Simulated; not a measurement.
# BC: what a guessed cell relaxes into, part 2 of 3

The task: take a trial cell of BC to zero force and stress.

DFT PBE+D3(BJ), scalar-relativistic, plane waves, PAW. The steps go on from the part before.

**4. Coarse relaxation**

input.yaml reads:

```yaml
crystal:
  lattice:
    - [2.73782817, 0.0, 0.0]
    - [-1.36891409, 2.37102875, 0.0]
    - [0.0, 0.0, 3.57]
  atoms:
    - { symbol: B, position: [0.66666667, 0.33333333, 0.0] }
    - { symbol: C, position: [0.0, 0.0, 0.0] }
basis:
  ecutwfc: 420
kpoints:
  mp_grid: { grid: [6, 6, 6] }
hamiltonian:
  xc: pbe
  dispersion: d3bj
scf:
  occupations: { method: gaussian, width: 0.1 }
  lower_state_search: "off"
output:
  forces: true
  stress: true
  eigenvalues: true
relax:
  adjacent_minimum: "off"
  f_tol: 0.04
  max_steps: 70
  cell: { stress_tol: 0.4 }
```

Command:

```bash
> dft run input.yaml --threads 1 --pin off --max-ram 2560MiB --backend cpu --events-out ev --progress --plain --runs-dir out
```

The program printed:

```text
Warning: RAYON_NUM_THREADS=1 ignored (pool sized by the plan → 1); use --threads N
Engine: dft, x86_64-unknown-linux-gnu
Pseudopotentials: kind: paw
Pseudopotential: B, paw, valence charge 3, recommended cutoff 420 eV (normal), B.paw
Pseudopotential: C, paw, valence charge 4, recommended cutoff 420 eV (normal), C.paw
Functional definition: PBE
  parameter kappa = 0.804
  parameter beta = 0.06672455060314922
  exchange = pbe_x(kappa = kappa, mu = beta*pi^2/3)
  correlation = pbe_c(beta = beta)
Crystal: 2 atoms, lattice volume = 23.175 Å³
Basis set: ecut = 420 eV, 449 PW (Γ), exchange–correlation on 40×40×48 points (8 copies of the dense FFT grid, shifted against one another)
Bands: 8, of which v1, the nominal top of the filled ones, is band 4 counted from 1 (3 counted from 0)
Symmetry: 12 space group operations
Space group: P-6m2 (ITA 187), of the structure as read, at distance tolerance 2.9e-5 Å
k-points: 28 of 216 (time reversal used)
Non-local potential: B, projectors of the file, l = 0: 2, l = 1: 2, l = 2: 1
Non-local potential: C, projectors of the file, l = 0: 2, l = 1: 2, l = 2: 1
PAW form: soft (Blöchl's): semilocal exchange-correlation on the pseudo side does not see the compensation charge
PAW one-centre angular grid: B, 110 points (default); XC on 64 Gauss nodes
PAW one-centre angular grid: C, 110 points (default); XC on 64 Gauss nodes
Initial density: superposition of atomic densities (neutral atoms: chi_scale 0, normalization atom), corrected by the library's trained network
Initial wavefunctions: pseudopotential atomic-orbital guess
Functional: x = pbe(κ = 0.804, μ = 0.2195149727645171), c = pbe(β = 0.06672455060314922)
SCF iter   1: F=—  HF=-405.901503 eV  |F-HF|=—  |Δ(HF+E_count)|=         —  Δρ=1.55e-2  dr2=5.32e-2  ethr=1.77e-3  ⟨swp⟩=4.6  Hψ=1448  notcnv=0
preconditioner: auto → none  [insulator: Δε(μ)=0.196 eV  Ē_g=14.862 eV  σ=0.100 eV  W_gap=0.82  n_scr=2 (ndim 8)  ℏωp=20.4 eV  f_vac=0.007  D(μ)=0.59/eV (n_scr^D=2)  ε∞_Penn≈2.9]
SCF iter   2: F=—  HF=-405.883836 eV  |F-HF|=—  |Δ(HF+E_count)|=   1.77e-2  Δρ=2.64e-3  dr2=1.10e-3  ethr=7.60e-4  ⟨swp⟩=2.0  Hψ=527  notcnv=0  defer=7
SCF iter   3: F=—  HF=-405.884031 eV  |F-HF|=—  |Δ(HF+E_count)|=   1.95e-4  Δρ=7.12e-4  dr2=8.56e-5  ethr=1.57e-5  ⟨swp⟩=2.4  Hψ=310  notcnv=0  defer=7
SCF iter   4: F=—  HF=-405.884122 eV  |F-HF|=—  |Δ(HF+E_count)|=   9.08e-5  Δρ=3.31e-4  dr2=1.50e-5  ethr=1.22e-6  ⟨swp⟩=2.7  Hψ=309  notcnv=0  defer=7
SCF iter   5: F=—  HF=-405.884144 eV  |F-HF|=—  |Δ(HF+E_count)|=   2.21e-5  Δρ=5.10e-5  dr2=5.26e-7  ethr=2.15e-7  ⟨swp⟩=2.5  Hψ=304  notcnv=0  defer=7
SCF iter   6: F=—  HF=-405.884145 eV  |F-HF|=—  |Δ(HF+E_count)|=   9.96e-7  Δρ=3.11e-5  dr2=1.95e-7  ethr=1.43e-9  ⟨swp⟩=7.4  Hψ=1201  notcnv=0
SCF iter   7: F=-405.884145 eV  HF=-405.884145 eV  |F-HF|=8.44e-10  |Δ(HF+E_count)|=   5.07e-8  Δρ=2.53e-6  dr2=1.43e-9  ethr=1.43e-9  ⟨swp⟩=4.0  Hψ=595  notcnv=0
SCF 1 converged in 7 iterations: F = -405.884145 eV  dr2 = 1.43e-9
relax step   1: F+E_penalty+E_count = -405.88414488 eV  Δ(F+E_penalty+E_count) = +0.000e0 eV  max|allowed force component| = 1.295e-16 eV/Å  Δτ_max = 0.0000 Å  P = -9.704 GPa  Ω = 23.175 Å³  (7 SCF iters, dr2 threshold 1.00e-7 eV, accepted)
Crystal: 2 atoms, lattice volume = 21.639 Å³
Basis set: ecut = 420 eV, 437 PW (Γ), exchange–correlation on 40×40×48 points (8 copies of the dense FFT grid, shifted against one another)
Initial density: handed on by an earlier stage of this run
Initial wavefunctions: those handed on with the density
iter 1 solved again at ethr=5.90e-4 eV; its pass at ethr=3.10e-3 eV (dr2=4.13e-2 eV) is discarded
SCF iter   1: F=—  HF=-405.952174 eV  |F-HF|=—  |Δ(HF+E_count)|=         —  Δρ=1.21e-2  dr2=4.26e-2  ethr=5.90e-4  ⟨swp⟩=1.0  Hψ=2025  notcnv=0
preconditioner: auto → none  [insulator: Δε(μ)=0.144 eV  Ē_g=15.279 eV  σ=0.100 eV  W_gap=0.66  n_scr=2 (ndim 8)  ℏωp=21.1 eV  f_vac=0.000  D(μ)=1.50/eV (n_scr^D=20)  ε∞_Penn≈2.9]
SCF iter   2: F=—  HF=-405.941182 eV  |F-HF|=—  |Δ(HF+E_count)|=   1.10e-2  Δρ=5.14e-3  dr2=3.03e-3  ethr=5.90e-4  ⟨swp⟩=3.0  Hψ=432  notcnv=0
SCF iter   3: F=—  HF=-405.940748 eV  |F-HF|=—  |Δ(HF+E_count)|=   4.34e-4  Δρ=1.56e-3  dr2=2.55e-4  ethr=4.32e-5  ⟨swp⟩=1.2  Hψ=244  notcnv=0
SCF iter   4: F=—  HF=-405.940831 eV  |F-HF|=—  |Δ(HF+E_count)|=   8.35e-5  Δρ=4.06e-4  dr2=2.01e-5  ethr=3.64e-6  ⟨swp⟩=2.3  Hψ=313  notcnv=0
SCF iter   5: F=—  HF=-405.940837 eV  |F-HF|=—  |Δ(HF+E_count)|=   5.50e-6  Δρ=4.40e-5  dr2=2.37e-7  ethr=2.88e-7  ⟨swp⟩=2.0  Hψ=287  notcnv=0
SCF iter   6: F=-405.940837 eV  HF=-405.940837 eV  |F-HF|=5.87e-8  |Δ(HF+E_count)|=   9.42e-8  Δρ=2.31e-5  dr2=1.03e-7  ethr=2.86e-9  ⟨swp⟩=5.2  Hψ=1122  notcnv=0
SCF 2 converged in 6 iterations: F = -405.940837 eV  dr2 = 1.03e-7
relax step   2: F+E_penalty+E_count = -405.94083679 eV  Δ(F+E_penalty+E_count) = -5.669e-2 eV  max|allowed force component| = 9.252e-17 eV/Å  Δτ_max = 0.0000 Å  P = -4.785 GPa  Ω = 21.639 Å³  energy of the carried Pulay correction = +3.060e-3 eV  (6 SCF iters, dr2 threshold 2.00e-7 eV, accepted)
Crystal: 2 atoms, lattice volume = 20.138 Å³
Basis set: ecut = 420 eV, 377 PW (Γ), exchange–correlation on 40×40×48 points (8 copies of the dense FFT grid, shifted against one another)
iter 1 solved again at ethr=5.06e-4 eV; its pass at ethr=3.10e-3 eV (dr2=3.54e-2 eV) is discarded
SCF iter   1: F=—  HF=-405.987045 eV  |F-HF|=—  |Δ(HF+E_count)|=         —  Δρ=1.17e-2  dr2=3.68e-2  ethr=5.06e-4  ⟨swp⟩=1.0  Hψ=2110  notcnv=0
preconditioner: auto → none  [metal: Δε(μ)=0.032 eV  Ē_g=15.642 eV  σ=0.100 eV  W_gap=0.18  n_scr=2 (ndim 8)  ℏωp=21.9 eV  f_vac=0.000  D(μ)=2.82/eV (n_scr^D=40)]
SCF iter   2: F=—  HF=-405.979892 eV  |F-HF|=—  |Δ(HF+E_count)|=   7.15e-3  Δρ=7.08e-3  dr2=5.24e-3  ethr=5.06e-4  ⟨swp⟩=3.0  Hψ=430  notcnv=0
SCF iter   3: F=—  HF=-405.979053 eV  |F-HF|=—  |Δ(HF+E_count)|=   8.39e-4  Δρ=2.41e-3  dr2=4.19e-4  ethr=7.48e-5  ⟨swp⟩=1.0  Hψ=224  notcnv=0
SCF iter   4: F=—  HF=-405.979213 eV  |F-HF|=—  |Δ(HF+E_count)|=   1.60e-4  Δρ=2.24e-4  dr2=1.02e-5  ethr=5.99e-6  ⟨swp⟩=2.0  Hψ=286  notcnv=0
SCF iter   5: F=—  HF=-405.979213 eV  |F-HF|=—  |Δ(HF+E_count)|=   1.22e-7  Δρ=1.01e-4  dr2=1.91e-6  ethr=1.45e-7  ⟨swp⟩=2.5  Hψ=311  notcnv=0
SCF iter   6: F=-405.979212 eV  HF=-405.979212 eV  |F-HF|=5.97e-8  |Δ(HF+E_count)|=   5.10e-7  Δρ=2.71e-5  dr2=1.22e-7  ethr=2.86e-9  ⟨swp⟩=3.5  Hψ=949  notcnv=0
SCF 3 converged in 6 iterations: F = -405.979212 eV  dr2 = 1.22e-7
relax step   3: F+E_penalty+E_count = -405.97921213 eV  Δ(F+E_penalty+E_count) = -3.838e-2 eV  max|allowed force component| = 3.654e-16 eV/Å  Δτ_max = 0.0000 Å  P = -0.963 GPa  Ω = 20.138 Å³  energy of the carried Pulay correction = +6.204e-3 eV  (6 SCF iters, dr2 threshold 2.00e-7 eV, accepted)
[... from here on, the SCF cycles and remarks between the steps are left out ...]
relax step   4: F+E_penalty+E_count = -406.03063321 eV  Δ(F+E_penalty+E_count) = -5.142e-2 eV  max|allowed force component| = 2.035e-16 eV/Å  Δτ_max = 0.0000 Å  P = -0.074 GPa  Ω = 18.961 Å³  energy of the carried Pulay correction = +8.745e-3 eV  (6 SCF iters, dr2 threshold 2.00e-7 eV, accepted)
relax step   5: F+E_penalty+E_count = -406.09283182 eV  Δ(F+E_penalty+E_count) = -6.220e-2 eV  max|allowed force component| = 4.348e-16 eV/Å  Δτ_max = 0.0000 Å  P = +1.462 GPa  Ω = 17.859 Å³  energy of the carried Pulay correction = +1.126e-2 eV  (5 SCF iters, dr2 threshold 2.00e-7 eV, accepted)
relax step   6: F+E_penalty+E_count = -406.18421927 eV  Δ(F+E_penalty+E_count) = -9.139e-2 eV  max|allowed force component| = 1.424e-16 eV/Å  Δτ_max = 0.0000 Å  P = +2.023 GPa  Ω = 16.847 Å³  energy of the carried Pulay correction = +1.369e-2 eV  (5 SCF iters, dr2 threshold 2.00e-7 eV, accepted)
relax step   7: F+E_penalty+E_count = -406.27563263 eV  Δ(F+E_penalty+E_count) = -9.141e-2 eV  max|allowed force component| = 1.295e-16 eV/Å  Δτ_max = 0.0000 Å  P = +3.466 GPa  Ω = 15.873 Å³  energy of the carried Pulay correction = +1.615e-2 eV  (5 SCF iters, dr2 threshold 2.00e-7 eV, accepted)
relax step   8: F+E_penalty+E_count = -406.31392660 eV  Δ(F+E_penalty+E_count) = -3.829e-2 eV  max|allowed force component| = 6.060e-16 eV/Å  Δτ_max = 0.0000 Å  P = +0.886 GPa  Ω = 15.096 Å³  energy of the carried Pulay correction = +1.813e-2 eV  (5 SCF iters, dr2 threshold 2.00e-7 eV, accepted)
relax step   9: F+E_penalty+E_count = -406.26299231 eV  Δ(F+E_penalty+E_count) = +5.093e-2 eV  max|allowed force component| = 9.252e-17 eV/Å  Δτ_max = 0.0000 Å  P = +18.285 GPa  Ω = 13.772 Å³  energy of the carried Pulay correction = +2.209e-2 eV  (6 SCF iters, dr2 threshold 2.00e-7 eV, rejected (line search))
relax step  10: F+E_penalty+E_count = -406.32229055 eV  Δ(F+E_penalty+E_count) = -8.364e-3 eV  max|allowed force component| = 1.665e-16 eV/Å  Δτ_max = 0.0000 Å  P = +0.667 GPa  Ω = 14.902 Å³  energy of the carried Pulay correction = +1.863e-2 eV  (7 SCF iters, accepted)
relax step  11: F+E_penalty+E_count = -406.32263001 eV  Δ(F+E_penalty+E_count) = -3.395e-4 eV  max|allowed force component| = 1.665e-16 eV/Å  Δτ_max = 0.0000 Å  P = -0.192 GPa  Ω = 14.901 Å³  energy of the carried Pulay correction = +1.862e-2 eV  (4 SCF iters, dr2 threshold 2.00e-7 eV, accepted)
relax step  12: F+E_penalty+E_count = -406.32066531 eV  Δ(F+E_penalty+E_count) = +1.965e-3 eV  max|allowed force component| = 1.480e-16 eV/Å  Δτ_max = 0.0000 Å  P = -0.940 GPa  Ω = 14.763 Å³  energy of the carried Pulay correction = +1.896e-2 eV  (5 SCF iters, dr2 threshold 2.00e-7 eV, rejected (line search))
relax step  13: F+E_penalty+E_count = -406.32315615 eV  Δ(F+E_penalty+E_count) = -5.261e-4 eV  max|allowed force component| = 3.516e-16 eV/Å  Δτ_max = 0.0000 Å  P = -0.136 GPa  Ω = 14.854 Å³  energy of the carried Pulay correction = +1.875e-2 eV  (6 SCF iters, accepted)
relax step  14: F+E_penalty+E_count = -406.31945853 eV  Δ(F+E_penalty+E_count) = +3.698e-3 eV  max|allowed force component| = 2.961e-16 eV/Å  Δτ_max = 0.0000 Å  P = +1.152 GPa  Ω = 14.633 Å³  energy of the carried Pulay correction = +1.935e-2 eV  (4 SCF iters, dr2 threshold 2.00e-7 eV, rejected (line search))
relax step  15: F+E_penalty+E_count = -406.32349542 eV  Δ(F+E_penalty+E_count) = -3.393e-4 eV  max|allowed force component| = 3.978e-16 eV/Å  Δτ_max = 0.0000 Å  P = -0.047 GPa  Ω = 14.809 Å³  energy of the carried Pulay correction = +1.886e-2 eV  (5 SCF iters, accepted)
relax step  16: F+E_penalty+E_count = -406.32006347 eV  Δ(F+E_penalty+E_count) = +3.432e-3 eV  max|allowed force component| = 4.348e-16 eV/Å  Δτ_max = 0.0000 Å  P = -0.414 GPa  Ω = 14.809 Å³  stress off target by 5.12e-1 GPa  SCF on the basis re-selected at this cell (its energy is not comparable with the rows above)  (5 SCF iters)
relax step  17: F+E_penalty+E_count = -406.32013508 eV  Δ(F+E_penalty+E_count) = -7.161e-5 eV  max|allowed force component| = 3.238e-16 eV/Å  Δτ_max = 0.0000 Å  P = -0.140 GPa  Ω = 14.794 Å³  energy of the carried Pulay correction = +4.803e-5 eV  (3 SCF iters, dr2 threshold 2.00e-7 eV, accepted)
iter 1 solved again at ethr=3.37e-8 eV; its pass at ethr=3.10e-3 eV (dr2=2.36e-6 eV) is discarded
SCF iter   1: F=—  HF=-406.320104 eV  |F-HF|=—  |Δ(HF+E_count)|=         —  Δρ=1.84e-5  dr2=5.27e-8  ethr=3.37e-8  ⟨swp⟩=3.2  Hψ=2074  notcnv=0
preconditioner: auto → none  [insulator: Δε(μ)=0.208 eV  Ē_g=16.886 eV  σ=0.100 eV  W_gap=0.65  n_scr=0 (ndim 8)  ℏωp=25.5 eV  f_vac=0.000  D(μ)=0.16/eV (n_scr^D=0)  ε∞_Penn≈3.3]
SCF iter   2: F=—  HF=-406.320114 eV  |F-HF|=—  |Δ(HF+E_count)|=   1.03e-5  Δρ=6.43e-6  dr2=3.65e-9  ethr=7.53e-10  ⟨swp⟩=2.3  Hψ=318  notcnv=0
SCF iter   3: F=-406.320114 eV  HF=-406.320114 eV  |F-HF|=8.35e-10  |Δ(HF+E_count)|=   1.08e-9  Δρ=3.05e-6  dr2=7.03e-10  ethr=1.83e-11  ⟨swp⟩=4.1  Hψ=661  notcnv=0
SCF 18 converged in 3 iterations: F = -406.320114 eV  dr2 = 7.03e-10
relax step  18: F+E_penalty+E_count = -406.32011430 eV  Δ(F+E_penalty+E_count) = +2.078e-5 eV  max|allowed force component| = 2.776e-16 eV/Å  Δτ_max = 0.0000 Å  P = -0.141 GPa  Ω = 14.794 Å³  stress off target by 2.07e-1 GPa  SCF on the basis re-selected at this cell (its energy is not comparable with the rows above)  (3 SCF iters)
basis re-selected at this cell: Δ(F+E_penalty+E_count) = +2.078e-5 eV, ΔP = -0.001 GPa vs the last step (what re-selecting the basis moved, of the pressure what is left beyond the Pulay correction that the steps carried, after the strain that the cell walked since its last selection, with what the two solves' SCF thresholds leave and, on support functions, any second-order correction that the steps lacked; it is no measure of the basis error at this ecutwfc). This SCF's stress stands 2.07e-1 GPa from its target on what of the cell is left free (relax.cell.stress_tol is 4.00e-1 GPa) and its largest allowed force component is 2.78e-16 eV/Å (relax.f_tol is 4.00e-2 eV/Å): within both
SCF converged after 3 iterations
Free energy (F): -406.320114 eV
Harris-Foulkes:  -406.320114 eV  (|F-HF|=8.35e-10)
Internal energy: -406.319335 eV  (E = F + TS)
E sigma→0 (E₀):  -406.319725 eV
Entropy (-TS):   -0.000779 eV (-0.390 meV/atom)
Fermi energy:    8.327474 eV
--- Per-component energies (eV) ---
  E_band       = 13.798855
  E_kinetic    = 136.511095
  E_local      = -106.899970  (includes V_loc(G=0)·N_el)
  E_nonlocal   = 39.716967
  E_hartree    = 25.263550
  E_xc         = -79.790649
  E_vxc        = -97.109438  (∫ρ·V_xc dr)
  E_paw        = -177.538537  (= ΣΔE_a)
  E_vpaw       = -8.946767  (= ΣTr[D̂ρ^β])
  E_aug_tail   = 0.000004  (compensation charges beyond the density's cutoff)
  E_ewald      = -243.169728
  E_disp       = -0.412067  (pairwise vdW)
  E_smearing   = -0.000779  (= −TS)
  E_closure    = 0.000000  (closes the sum)
  Σ components = -406.320114   (vs F -406.320114, Δ=0.00e0)
--- Forces (eV/Å), atoms counted from 1 ---
  atom   1  B      0.00000000     0.00000000    -0.00000000
  atom   2  C      0.00000000    -0.00000000    -0.00000000
  max |Σ_I F_I| component: 3.33e-16 eV/Å
--- Stress (GPa, compression-positive) ---
       -0.206506       0.000000       0.000000
        0.000000      -0.206506       0.000000
        0.000000       0.000000      -0.010270
  P = ⅓ Tr σ = -0.1411 GPa (-1.411 kbar)
--- Band table (eV; the first three rows and the last of 28) ---
  k-point 0: bands = ["-7.7261", "7.4587", "7.4587", "11.2521", "16.8027", "16.8027", "17.0481", "24.0749"]
  k-point 1: bands = ["-7.1122", "7.7834", "7.7834", "8.0300", "17.1442", "17.2781", "17.2781", "23.7156"]
  k-point 2: bands = ["-5.3574", "3.1517", "8.5065", "8.5065", "16.9285", "18.4219", "18.4219", "23.5070"]
  k-point 27: bands = ["0.1116", "3.3314", "3.5588", "5.6769", "7.5398", "16.4721", "25.1676", "25.3723"]
--- Relaxed structure (16 steps of the walk, 13 accepted, 2 SCFs on fresh bases) ---
  F+E_penalty+E_count = -406.32011430 eV   max|allowed force component| = 2.776e-16 eV/Å   (the final SCF, on the basis selected at the relaxed cell)
  cell:  # Å, volume = 14.7936 Å³
    - [2.7280252359434223, 2.8764152941880024e-9, 1.926314397765207e-26]
    - [-1.3640126204627596, 2.362539155053833, 1.5821753665635045e-17]
    - [-1.2761374084864274e-33, 2.382242757005108e-17, 2.2953424594941816]
  atoms:
    - { symbol: B, position: [0.6666666666666666, 0.33333333333333337, 3.851859888774472e-34] }
    - { symbol: C, position: [1.8503717008154228e-17, -1.8503717008154225e-17, 1.4835594809705601e-34] }
```

Wall time 28 s (1 thread of Intel Xeon at 2.50GHz (Skylake/Cascade Lake), shared host); peak memory 0.3 GiB.

Step by step:

| step | energy from step 1 (eV/cell) | largest force component (eV/Å) | pressure (GPa) | volume (Å³) |
| --- | --- | --- | --- | --- |
| 1 | 0.0000 | 0.0000 | -9.70 | 23.17 |
| 2 | -0.0567 | 0.0000 | -4.79 | 21.64 |
| 3 | -0.0951 | 0.0000 | -0.96 | 20.14 |
| 4 | -0.1465 | 0.0000 | -0.07 | 18.96 |
| 5 | -0.2087 | 0.0000 | 1.46 | 17.86 |
| 6 | -0.3001 | 0.0000 | 2.02 | 16.85 |
| 7 | -0.3915 | 0.0000 | 3.47 | 15.87 |
| 8 | -0.4298 | 0.0000 | 0.89 | 15.10 |
| 9 | -0.3788 | 0.0000 | 18.29 | 13.77 |
| 10 | -0.4381 | 0.0000 | 0.67 | 14.90 |
| 11 | -0.4385 | 0.0000 | -0.19 | 14.90 |
| 12 | -0.4365 | 0.0000 | -0.94 | 14.76 |
| 13 | -0.4390 | 0.0000 | -0.14 | 14.85 |
| 14 | -0.4353 | 0.0000 | 1.15 | 14.63 |
| 15 | -0.4393 | 0.0000 | -0.05 | 14.81 |
| 16 | -0.4359 | 0.0000 | -0.41 | 14.81 |
| 17 | -0.4360 | 0.0000 | -0.14 | 14.79 |
| 18 | -0.4360 | 0.0000 | -0.14 | 14.79 |

Step 1 is the start. Steps 16, 18 each repeat the geometry before them on a plane-wave basis chosen anew, so the energy can jump there without any move. Steps 9, 12, 14 were tried and not accepted.

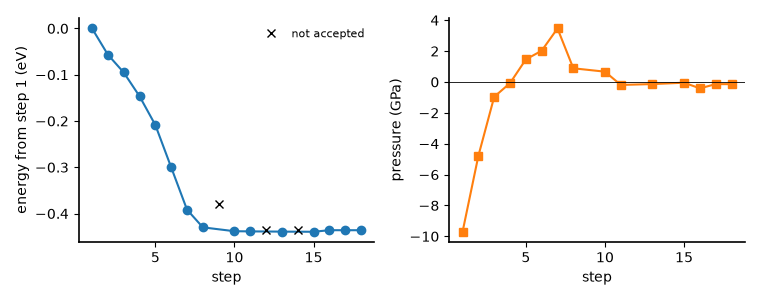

Energy and pressure along the relaxation.

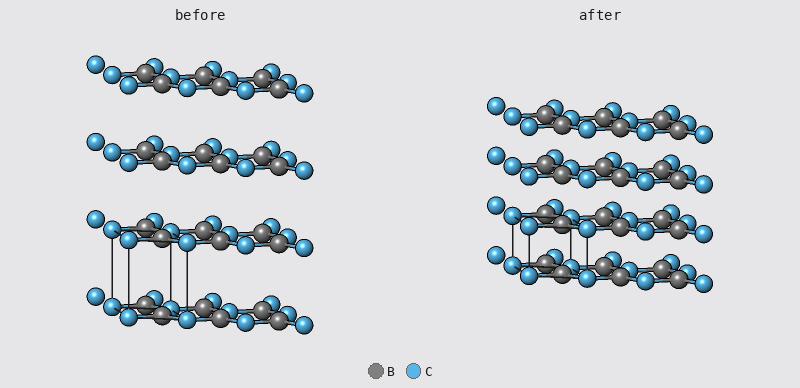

The structure before (left) and after (right) the relaxation, drawn at the same scale.

|  | before | after | change |
| --- | --- | --- | --- |
| a (Å) | 2.738 | 2.728 | -0.4 % |
| b (Å) | 2.738 | 2.728 | -0.4 % |
| c (Å) | 3.570 | 2.295 | -35.7 % |
| volume (Å³/atom) | 11.59 | 7.40 | -36.2 % |
| shortest distance (Å) | 1.581 | 1.575 | -0.4 % |
| space group (0.01 Å) | P-6m2 | P-6m2 | same |

The run keeps the 12 symmetry operations of the start, so it could not have lowered the symmetry.

**5. Spin check on a coarse mesh**

input.yaml reads:

```yaml
crystal:
  lattice:
    - [2.7280252359, 0.0, 0.0]
    - [-1.364012618, 2.3625391565, 0.0]
    - [0.0, 0.0, 2.2953424595]
  atoms:
    - { symbol: B, position: [0.6666666667, 0.3333333333, 0.0] }
    - { symbol: C, position: [0.0, 0.0, 0.0], spin: 1.0 }
basis:
  ecutwfc: 420
kpoints:
  mp_grid: { grid: [6, 6, 8] }
hamiltonian:
  xc: pbe
  dispersion: d3bj
scf:
  occupations: { method: gaussian, width: 0.1 }
  lower_state_search: "off"
output:
  forces: true
  stress: true
  eigenvalues: true
  populations: true
magnetization:
  spin_polarized: true
```

Command:

```bash
> dft run input.yaml --threads 1 --pin off --max-ram 2560MiB --backend cpu --events-out ev --progress --plain --runs-dir out
```

The program printed, shortened:

```text
[...]
SCF converged after 14 iterations
Magnetization: -0.0000 μB (3.5000 up, 3.5000 down)
Absolute magnetization: 0.0000 μB (∫|ρ↑−ρ↓|, with the PAW one-centre terms)
Spin contamination: 0.0000 ħ² per cell (⟨S²⟩ above its minimum at these occupations)
Per-site moments (μB) at R_I (Å): [(-2.8542716605689767e-8, 0.6496982680312351), (1.280107846931392e-7, 0.6496982680312351)]
Free energy (F): -406.310244 eV
[...]
        0.000000      -3.864981       0.000000
        0.000000       0.000000       8.592638
  P = ⅓ Tr σ = 0.2876 GPa (2.876 kbar)
--- Band table (eV; the first three rows and the last of 70) ---
  k-point 0 ↑: bands = ["-7.7233", "7.4686", "7.4686", "11.2449", "16.8182", "16.8182", "17.0481", "24.0735"]
[...]
--- Löwdin populations: 2 sites ---
  site symbol       q [e]    m [muB]
     0      B      2.8577    -0.0000
     1      C      4.1113     0.0000
  spilling = 0.004431 (of n_electrons = 7.000000)
```

It took 3.8 s on 1 thread of Intel Xeon at 2.50GHz (Skylake/Cascade Lake), shared host; peak memory 0.27 GiB.

Per atom:

```tsv
atom	Löwdin electrons
B1	2.86
C2	4.11
```

The same cell is solved with trial moments on C. The largest site moment that stays is 0.00 μB and the cell's total 0.00 μB. The workflow keeps spin only above 0.25 μB on a site, so the next run goes without spin.

[end of part 2 of 3]
